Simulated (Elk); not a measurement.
**Which kernel shows the exciton? All-electron spectra of Ca2Sn (Fm-3m)**

Wanted: ε₂ and ε(0) of Ca2Sn (Fm-3m) at five levels, with cost.

Main program and level: Elk 11.2.3 (patched build); PBEsol with a scissors shift, linear response and BSE, all-electron APW+lo.

### Step 1. Set-up

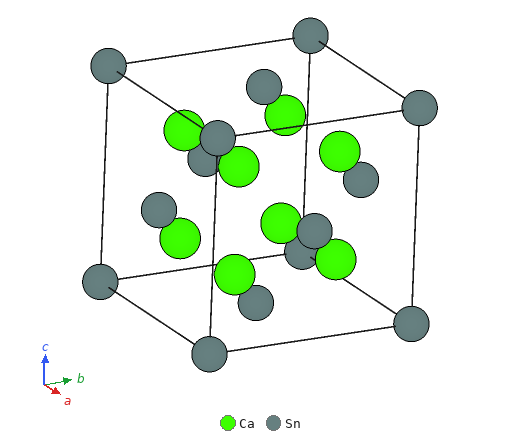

Start, viewed slightly off an axis; calcium green, tin teal. This picture shows the conventional cell, with its axes. Some periodic images of atoms are drawn too.

The cell and positions are those that the Materials Project relaxed with its own functionals (PBE, PBE+U or r2SCAN), kept fixed.

### Step 2. Ground state

File elk.in:

```
tasks
  0

xctype
  22

rgkmax
  8.5

gmaxvr
  18.0

lmaxapw
  10

lmaxo
  8

nxlo
  2

lorbcnd
  .true.

autolinengy
  .true.

tshift
  .false.

ngridk
  6 6 6

swidth
  0.0005

maxscl
  80

sppath
  './'

avec
  0.0000000000 7.1441679311 7.1441679311
  7.1441679311 0.0000000000 7.1441679311
  7.1441679311 7.1441679311 0.0000000000

atoms
  2
  'Ca.in'
  2
  0.7500000000 0.7500000000 0.7500000000
  0.2500000000 0.2500000000 0.2500000000
  'Sn.in'
  1
  0.0000000000 0.0000000000 0.0000000000
```

Launch:

```bash
$ OMP_NUM_THREADS=4 elk > log
```

Numbers of over 12 decimals in the logs are rounded to 6 here.

What it wrote:

```text
┌─────────────────────────┐
│ Elk code version 11.2.3 │
└─────────────────────────┘

All units are atomic (Hartree, Bohr, etc.)

┌─────────────────────────────────────────────────┐
│ Ground-state run starting from atomic densities │
└─────────────────────────────────────────────────┘

Lattice vectors :
   0.000000000       7.144167931       7.144167931
   7.144167931       0.000000000       7.144167931
   7.144167931       7.144167931       0.000000000

Reciprocal lattice vectors :
 -0.4397422742      0.4397422742      0.4397422742
  0.4397422742     -0.4397422742      0.4397422742
  0.4397422742      0.4397422742     -0.4397422742

Unit cell volume      :    729.2643091
Brillouin zone volume :   0.3401376022

Muffin-tin inner radius fraction :   0.1000000000E-01

Nuclei treated as point charges

Species : 1 (Ca)
 parameters loaded from : Ca.in
 name : calcium
 nuclear charge    :   -20.00000000
 electronic charge :    20.00000000
 atomic mass :    73057.72475
 muffin-tin radius :    2.400000000
 number of radial points in muffin-tin :    993
 inner part over the whole radius :   0.9970789793E-02
 number on inner part of muffin-tin    :    698
 approximate nuclear radius :   0.6614485811E-04
 number of mesh points to nuclear radius :    321
 atomic positions (lattice), magnetic fields (Cartesian) :
  1 :  -0.25000000 -0.25000000 -0.25000000    0.00000000  0.00000000  0.00000000
  2 :   0.25000000  0.25000000  0.25000000    0.00000000  0.00000000  0.00000000

Species : 2 (Sn)
 parameters loaded from : Sn.in
 name : tin
 nuclear charge    :   -50.00000000
 electronic charge :    50.00000000
 atomic mass :    216395.0922
 muffin-tin radius :    2.600000000
 number of radial points in muffin-tin :   1193
 inner part over the whole radius :   0.9914297220E-02
 number on inner part of muffin-tin    :    850
 approximate nuclear radius :   0.8828114845E-04
 number of mesh points to nuclear radius :    428
 atomic positions (lattice), magnetic fields (Cartesian) :
  1 :   0.00000000  0.00000000  0.00000000    0.00000000  0.00000000  0.00000000

Total number of atoms per unit cell :    3
Total muffin-tin volume :    189.4338482
 ratio of muffin-tin to unit cell volume :   0.2597602075

Spin treatment :
 spin-unpolarised

Number of Bravais lattice symmetries :   48
Number of crystal symmetries         :   48
Crystal has inversion symmetry
Real symmetric eigensolver will be used

k-point grid :      6     6     6
k-point offset :    0.000000000       0.000000000       0.000000000
k-point set is reduced with full crystal symmetry group
Total number of k-points :       16

Muffin-tin radius times maximum |G+k| :    8.500000000
 using average radius
Maximum |G+k| for APW functions       :    3.445945946
Maximum (1/2)|G+k|²                   :    5.937271731
Maximum |G| for potential and density :    18.00000000
[...]
electron kinetic            :      7870.3839735220
 core electron kinetic       :      7543.9624810785
 Coulomb                     :     -15173.198500793
 Coulomb potential           :     -12089.595077092
 nuclear-nuclear             :     -672.21176832032
 electron-nuclear            :     -16923.350688979
 Hartree                     :      2422.3639565058
 Madelung                    :     -9128.4009622475
 xc potential                :     -313.88853491394
 exchange                    :     -228.27002984212
 correlation                 :     -4.922194
 electron entropic           :    -0.11850053965289E-11
 total energy                :     -7536.0067513471

Difference between fixed linearisation and Fermi energies (dlefe) :  -0.8545966716E-01

Density of states at Fermi energy :   0.2000372913E-06
 (states/Hartree/unit cell)

Estimated indirect band gap :   0.4415673415E-01
 from k-point 4 to k-point 13
Estimated direct band gap   :   0.4629118048E-01
 at k-point 13

Charges :
 core                        :    50.00000000
 valence                     :    40.00000000
 interstitial                :    5.344540577
 muffin-tins (core leakage)
  species : 1 (Ca)
   atom 1                    :    18.09248712     ( -0.1985538045E-06)
   atom 2                    :    18.09248712     ( -0.1985538045E-06)
  species : 2 (Sn)
   atom 1                    :    48.47048519     (  0.6912485929E-04)
 total in muffin-tins        :    84.65545942
 total calculated charge     :    89.99994519
 total charge                :    90.00000000
 error                       :   0.5480912714E-04

[... loops left out ...]

┌──────────────────┐
│ Loop number : 15 │
└──────────────────┘

Energies :
 Fermi                       :     0.125101
 sum of occupied eigenvalues :     -4526.3938241058
 electron kinetic            :      7870.9898622691
 core electron kinetic       :      7544.0919807619
 Coulomb                     :     -15173.341299165
 Coulomb potential           :     -12091.365778675
 nuclear-nuclear             :     -672.21176832032
 electron-nuclear            :     -16921.817722288
 Hartree                     :      2420.6881914434
 Madelung                    :     -9127.6584098278
 xc potential                :     -306.01790769968
 exchange                    :     -228.24411107632
 correlation                 :     -4.923370
 electron entropic           :    -0.11904814887640E-11
 total energy                :     -7535.5189179123

Difference between fixed linearisation and Fermi energies (dlefe) :  -0.8552685502E-01

Density of states at Fermi energy :   0.2020148293E-06
 (states/Hartree/unit cell)

Estimated indirect band gap :   0.2329341416E-01
 from k-point 4 to k-point 13
Estimated direct band gap   :   0.2561339646E-01
 at k-point 13

Charges :
 core                        :    50.00000000
 valence                     :    40.00000000
 interstitial                :    5.473007876
 muffin-tins (core leakage)
  species : 1 (Ca)
   atom 1                    :    18.12496359     ( -0.1985757194E-06)
   atom 2                    :    18.12496359     ( -0.1985757194E-06)
  species : 2 (Sn)
   atom 1                    :    48.27706493     (  0.6713351359E-04)
 total in muffin-tins        :    84.52699212
 total calculated charge     :    89.99994597
 total charge                :    90.00000000
 error                       :   0.5402884244E-04

┌──────────────────────────────┐
│ Self-consistent loop stopped │
└──────────────────────────────┘

Wrote STATE.OUT
```

Run time: 29 s. Hardware: 4 threads of Arm Neoverse V1, shared host; peak memory 0.34 GiB; 88 s of CPU time.

Gap 0.63 eV, least direct gap 0.70 eV on this mesh.

### Step 3. TB09 potential

The TB09 potential is fitted to give wider gaps than a GGA at the cost of a density functional; the difference of the two least direct gaps sets the scissors shift.

Edit elk.in of step 2 so:

```diff
@@ -4,3 +4,3 @@
 xctype
-  22
+  100 208 12
 
@@ -18,9 +18,3 @@
 
-nxlo
-  2
-
 lorbcnd
-  .true.
-
-autolinengy
   .true.
@@ -37,3 +31,12 @@
 maxscl
-  80
+  35
+
+mixtype
+  3
+
+epspot
+  1.e-5
+
+epsengy
+  1.0
```

Launch:

```bash
$ OMP_NUM_THREADS=4 elk > log
```

What it wrote:

```text
┌─────────────────────────┐
│ Elk code version 11.2.3 │
└─────────────────────────┘

All units are atomic (Hartree, Bohr, etc.)

┌─────────────────────────────────────────────────┐
│ Ground-state run starting from atomic densities │
└─────────────────────────────────────────────────┘

Lattice vectors :
   0.000000000       7.144167931       7.144167931
   7.144167931       0.000000000       7.144167931
   7.144167931       7.144167931       0.000000000

Reciprocal lattice vectors :
 -0.4397422742      0.4397422742      0.4397422742
[...]
muffin-tins (core leakage)
  species : 1 (Ca)
   atom 1                    :    18.16334138     ( -0.2007943252E-06)
   atom 2                    :    18.16334138     ( -0.2007943252E-06)
  species : 2 (Sn)
   atom 1                    :    48.31317220     (  0.6457298809E-04)
 total in muffin-tins        :    84.63985497
 total calculated charge     :    89.99994661
 total charge                :    90.00000000
 error                       :   0.5339029714E-04

Tran-Blaha '09 constant c :    1.118785393

┌──────────────────────────────┐
│ Self-consistent loop stopped │
└──────────────────────────────┘

Wrote STATE.OUT
[key lines of the parts left out:]
total energy                :     -7302.0792141085
```

Run time: 1.8 min. Hardware: 4 threads; peak memory 0.4 GiB.

Gap 1.02 eV, least direct gap 1.04 eV on this mesh. The potential's own target was not met, but the gap had settled. The shift taken is 0.345 eV.

### Step 4. Shifted mesh for spectra

Spectra converge faster on a mesh shifted off the symmetry points, so the states are solved again there.

Edit elk.in of step 3 so:

```diff
@@ -4,3 +4,3 @@
 xctype
-  100 208 12
+  22
 
@@ -18,3 +18,9 @@
 
+nxlo
+  2
+
 lorbcnd
+  .true.
+
+autolinengy
   .true.
@@ -25,3 +31,3 @@
 ngridk
-  6 6 6
+  2 2 2
 
@@ -31,12 +37,9 @@
 maxscl
-  35
+  80
 
-mixtype
-  3
+vkloff
+  0.05 0.15 0.25
 
-epspot
-  1.e-5
-
-epsengy
-  1.0
+nempty
+  10
```

Launch:

```bash
$ OMP_NUM_THREADS=4 elk > log
```

What it wrote:

```text
┌─────────────────────────┐
│ Elk code version 11.2.3 │
└─────────────────────────┘

All units are atomic (Hartree, Bohr, etc.)

┌─────────────────────────────────────────────────┐
│ Ground-state run starting from atomic densities │
└─────────────────────────────────────────────────┘

Lattice vectors :
   0.000000000       7.144167931       7.144167931
   7.144167931       0.000000000       7.144167931
   7.144167931       7.144167931       0.000000000

Reciprocal lattice vectors :
 -0.4397422742      0.4397422742      0.4397422742
[...]
interstitial                :    5.447050421
 muffin-tins (core leakage)
  species : 1 (Ca)
   atom 1                    :    18.13253319     ( -0.1985641713E-06)
   atom 2                    :    18.13253319     ( -0.1985641713E-06)
  species : 2 (Sn)
   atom 1                    :    48.28788321     (  0.6716375717E-04)
 total in muffin-tins        :    84.55294958
 total calculated charge     :    89.99994473
 total charge                :    90.00000000
 error                       :   0.5527118611E-04

┌──────────────────────────────┐
│ Self-consistent loop stopped │
└──────────────────────────────┘

Wrote STATE.OUT
[key lines of the parts left out:]
total energy                :     -7535.5060836223
```

Elapsed: 19 s, on 4 threads; peak memory 0.34 GiB; 50 s of CPU time.

Gap 0.78 eV, least direct gap 0.86 eV on this mesh.

### Step 5. Independent particles

The simplest spectrum: a sum over transitions, no local fields.

Edit elk.in of step 4 so:

```diff
@@ -1,3 +1,4 @@
 tasks
-  0
+  120
+  121
 
@@ -33,8 +34,2 @@
 
-swidth
-  0.0005
-
-maxscl
-  80
-
 vkloff
@@ -44,2 +39,20 @@
   10
+
+swidth
+  0.00551
+
+scissor
+  0.01270
+
+gmaxrf
+  2.5
+
+wplot
+  200 100 0
+  0.0 0.3691
+
+optcomp
+  1 1
+  2 2
+  3 3
```

Launch:

```bash
$ OMP_NUM_THREADS=4 elk > log
```

What it wrote:

```text
┌─────────────────────────────────┐
│ Elk code version 11.2.3 started │
└─────────────────────────────────┘

Info(readinput): the functional depends on the density's gradient
 muffin-tin radial points multiplied by    2.00000
 (not where nrmtscf is given)

┌────────────────────┐
│ Current task : 120 │
└────────────────────┘

Info(genpmat): 1 of 8 k-points
Info(genpmat): 2 of 8 k-points
[... further progress lines ...]

Info(writepmat):
 momentum matrix elements written to file PMAT.OUT

┌────────────────────┐
│ Current task : 121 │
└────────────────────┘
Info(dielectric): 1 of 8 k-points
Info(dielectric): 2 of 8 k-points
[... further progress lines ...]

Info(dielectric):
 dielectric tensor written to EPSILON_ij.OUT
 optical conductivity written to SIGMA_ij.OUT
 for components
  i = 1, j = 1
  i = 2, j = 2
  i = 3, j = 3

┌──────────────────┐
│ Elk code stopped │
└──────────────────┘
```

It took 1.9 s on 4 threads; peak memory 0.24 GiB; 5.2 s of CPU time.

ε(0) = 19.18, tallest peak 31.1 at 2.91 eV.

### Step 6. RPA with local fields

Local fields come in through the Hartree kernel.

Edit elk.in of step 5 so:

```diff
@@ -1,4 +1,3 @@
 tasks
-  120
-  121
+  320
 
@@ -47,3 +46,3 @@
 gmaxrf
-  2.5
+  1.5
 
@@ -57,2 +56,5 @@
   3 3
+
+fxctype
+  1
```

Launch:

```bash
$ OMP_NUM_THREADS=4 elk > log
```

What it wrote:

```text
┌─────────────────────────────────┐
│ Elk code version 11.2.3 started │
└─────────────────────────────────┘

Info(readinput): the functional depends on the density's gradient
 muffin-tin radial points multiplied by    2.00000
 (not where nrmtscf is given)

┌────────────────────┐
│ Current task : 320 │
└────────────────────┘
Info(tddftlr): 1 of 8 k-points
Info(tddftlr): 2 of 8 k-points
[... further progress lines ...]

Info(tddftlr):
 Dielectric tensor written to EPSILON_TDDFT_ij.OUT
 Inverse written to EPSINV_TDDFT_ij.OUT
 Macroscopic part written to EPSM_TDDFT_ij.OUT
 for components
  i = 1, j = 1
  i = 2, j = 2
  i = 3, j = 3

 Faraday angle parameters Δδ and Δβ written to FARADAY.OUT
 MOKE Kerr angle written to KERR_TDDFT.OUT
 Magnetic linear dichroism (MLD) spectrum written to MLD.OUT

 Note that the q-vector is zero and therefore the head of the
 tensor is a 3 × 3 matrix and the wings are 3 × ngrf matrices

┌──────────────────┐
│ Elk code stopped │
└──────────────────┘
```

Run time: 5.4 s. Hardware: 4 threads; peak memory 0.29 GiB; 19 s of CPU time.

ε(0) = 15.47, tallest peak 28.1 at 2.96 eV.

### Step 7. Bootstrap kernel

The bootstrap kernel is long-ranged and tied to the screening, and can bind an exciton.

Edit elk.in of step 6 so:

```diff
@@ -58,3 +58,3 @@
 fxctype
-  1
+  210
```

Launch:

```bash
$ OMP_NUM_THREADS=4 elk > log
```

What it wrote:

```text
┌─────────────────────────────────┐
│ Elk code version 11.2.3 started │
└─────────────────────────────────┘

Info(readinput): the functional depends on the density's gradient
 muffin-tin radial points multiplied by    2.00000
 (not where nrmtscf is given)

┌────────────────────┐
│ Current task : 320 │
└────────────────────┘
Info(tddftlr): 1 of 8 k-points
Info(tddftlr): 2 of 8 k-points
[... further progress lines ...]

Info(tddftlr):
 Dielectric tensor written to EPSILON_TDDFT_ij.OUT
 Inverse written to EPSINV_TDDFT_ij.OUT
 Macroscopic part written to EPSM_TDDFT_ij.OUT
 for components
  i = 1, j = 1
  i = 2, j = 2
  i = 3, j = 3

 Faraday angle parameters Δδ and Δβ written to FARADAY.OUT
 MOKE Kerr angle written to KERR_TDDFT.OUT
 Magnetic linear dichroism (MLD) spectrum written to MLD.OUT

 Note that the q-vector is zero and therefore the head of the
 tensor is a 3 × 3 matrix and the wings are 3 × ngrf matrices

┌──────────────────┐
│ Elk code stopped │
└──────────────────┘
```

It took 5.8 s on 4 threads; peak memory 0.29 GiB; 19 s of CPU time.

ε(0) = 16.09, tallest peak 28.2 at 2.96 eV.

### Step 8. Adiabatic LDA kernel

A local kernel lacks the 1/q² term that binds excitons in a solid.

Edit elk.in of step 7 so:

```diff
@@ -58,3 +58,3 @@
 fxctype
-  210
+  3
```

Launch:

```bash
$ OMP_NUM_THREADS=4 elk > log
```

What it wrote:

```text
┌─────────────────────────────────┐
│ Elk code version 11.2.3 started │
└─────────────────────────────────┘

Info(readinput): the functional depends on the density's gradient
 muffin-tin radial points multiplied by    2.00000
 (not where nrmtscf is given)

┌────────────────────┐
│ Current task : 320 │
└────────────────────┘
Info(tddftlr): 1 of 8 k-points
Info(tddftlr): 2 of 8 k-points
[... further progress lines ...]

Info(tddftlr):
 Dielectric tensor written to EPSILON_TDDFT_ij.OUT
 Inverse written to EPSINV_TDDFT_ij.OUT
 Macroscopic part written to EPSM_TDDFT_ij.OUT
 for components
  i = 1, j = 1
  i = 2, j = 2
  i = 3, j = 3

 Faraday angle parameters Δδ and Δβ written to FARADAY.OUT
 MOKE Kerr angle written to KERR_TDDFT.OUT
 Magnetic linear dichroism (MLD) spectrum written to MLD.OUT

 Note that the q-vector is zero and therefore the head of the
 tensor is a 3 × 3 matrix and the wings are 3 × ngrf matrices

┌──────────────────┐
│ Elk code stopped │
└──────────────────┘
```

Elapsed: 11 s, on 4 threads; peak memory 0.29 GiB.

ε(0) = 16.58, tallest peak 29.7 at 2.96 eV.

### Step 9. Inverse dielectric matrix

The static inverse dielectric matrix screens the electron-hole attraction in the next steps.

Edit elk.in of step 8 so:

```diff
@@ -1,3 +1,3 @@
 tasks
-  320
+  180
 
@@ -46,3 +46,3 @@
 gmaxrf
-  1.5
+  2.5
 
@@ -56,5 +56,2 @@
   3 3
-
-fxctype
-  3
```

Launch:

```bash
$ OMP_NUM_THREADS=4 elk > log
```

What it wrote:

```text
┌─────────────────────────────────┐
│ Elk code version 11.2.3 started │
└─────────────────────────────────┘

Info(readinput): the functional depends on the density's gradient
 muffin-tin radial points multiplied by    2.00000
 (not where nrmtscf is given)

┌────────────────────┐
│ Current task : 180 │
└────────────────────┘

Info(epsinv): 1 of 3 q-points
Info(epsinv): 2 of 3 q-points
Info(epsinv): 3 of 3 q-points

Info(writeepsinv):
 inverse RPA dielectric function, ϵ⁻¹(G,G',q,w), written to EPSINV.OUT

┌──────────────────┐
│ Elk code stopped │
└──────────────────┘
```

The job ended after 26 s (4 threads; peak memory 0.29 GiB; 100 s of CPU time).

### Step 10. BSE

Light makes an electron and a hole together. The Bethe-Salpeter equation adds their screened attraction and their exchange, in a window of bands around the gap.

Edit elk.in of step 9 so:

```diff
@@ -1,3 +1,5 @@
 tasks
-  180
+  185
+  186
+  187
 
@@ -57,2 +59,8 @@
 
+nvbse
+  4
+
+ncbse
+  4
+
 sppath
```

Launch:

```bash
$ OMP_NUM_THREADS=4 elk > log
```

What it wrote:

```text
┌─────────────────────────────────┐
│ Elk code version 11.2.3 started │
└─────────────────────────────────┘

Info(readinput): the functional depends on the density's gradient
 muffin-tin radial points multiplied by    2.00000
 (not where nrmtscf is given)

┌────────────────────┐
│ Current task : 185 │
└────────────────────┘

Info(writehmlbse): setting up BSE Hamiltonian matrix
Info(hmlxbse): 2 of 8 k-points
Info(hmlxbse): 1 of 8 k-points
[... further progress lines ...]

Info(writehmlbse): BSE Hamiltonian matrix written to HMLBSE.OUT

┌────────────────────┐
│ Current task : 186 │
└────────────────────┘
Info(writeevbse): diagonalising the BSE Hamiltonian matrix

Info(writeevbse):
 BSE eigenvectors and eigenvalues written to EVBSE.OUT
 BSE eigenvalues written to EIGVAL_BSE.OUT

┌────────────────────┐
│ Current task : 187 │
└────────────────────┘

Info(dielectric_bse):
 dielectric tensor written to EPSILON_BSE_ij.OUT
 for components
  i = 1, j = 1
  i = 2, j = 2
  i = 3, j = 3

┌──────────────────┐
│ Elk code stopped │
└──────────────────┘
```

Wall time 5.5 s (4 threads); peak memory 0.3 GiB; 19 s of CPU time.

ε(0) = 18.75, tallest peak 30.2 at 2.36 eV; lowest state 1.009 eV.

The ε₂, BSE has structure finer than the step of the table below, so its rows give means over 0.5 eV, whole bins alone (the curve runs from 0 to 9.99 eV). Peaks (eV: height): 1.10: 22.4, 2.36: 30.2.

Broadening 0.15 eV; scissors 0.35 eV from TB09; shifted mesh; transition window only; mean of xx, yy and zz. Limits: finite bands, cutoff and mesh; coarse k mesh; exciton not shown settled in the k mesh. The ε₂, BSE by photon energy; means over each step:

```tsv
photon energy (eV)	ε₂, BSE
0.5	1.96
1.0	15.3
1.5	10.1
2.0	22.6
2.5	24.4
3.0	14.6
3.5	4.01
4.0	2.43
4.5	3.89
5.0	1.21
5.5	0.405
6.0	0.228
6.5	0.260
7.0	0.237
7.5	0.187
8.0	0.159
8.5	0.153
9.0	0.298
9.5	0.106
```

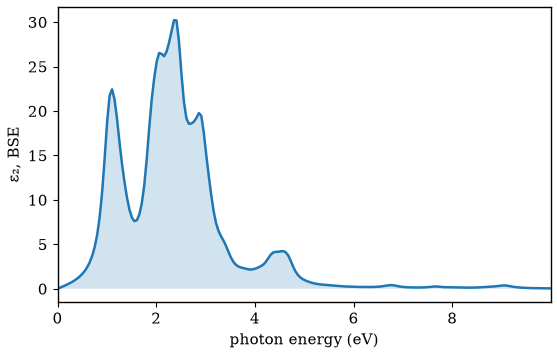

ε₂, BSE against photon energy.

[end of part 1 of 2]

[Paths, hosts, dates, memory and timing lines, banners, echoed tables and standing remarks are left out of the program output.]

[Logs are printed without paths, hosts, clocks, repeated set-up lines and the standing remarks that a program may print on its own settings, such as how far it seeks lower states.]

[Runs of the session that timed out or met a known fault of the program may be left out.]

[Hosts, paths, dates, database ids (printed as entryN), source tags and the programs' standing remarks are cut or masked in the printed files.]
